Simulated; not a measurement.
# Magnetic order in a calculation of EuIn₂Au

EuIn₂Au in the orthorhombic space group Cmcm. Collinear spins, PBE+U. Red arrows stand for moments up, blue ones for moments down; the arrows' direction in space is only a way to draw them. Other atoms are drawn small. Thin lines mark a cell that repeats in the calculation.

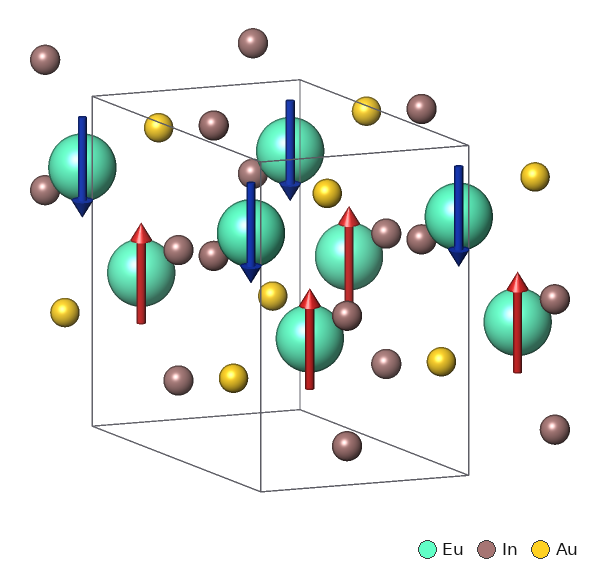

The Eu atoms carry 6.91 μB each, as the program attributes them to the atoms. Counted once each, as many moments point up as down, so the order is antiferromagnetic; the picture shows some atoms more than once. Seen from any one Eu atom, both Eu at 4.12 Å are antiparallel; both Eu at 4.68 Å are parallel; all four Eu at 5.87 Å are antiparallel. One run doesn't tell whether another order has a lower energy.

Measured cost: 2.7 min on 4 threads of Intel Xeon Platinum 8259CL at 2.50GHz (Skylake/Cascade Lake), shared host (SCF, PBE+U, spin-polarised, EuIn2Au, 8 atoms, k-mesh 10×10×6, cutoff 420 eV).
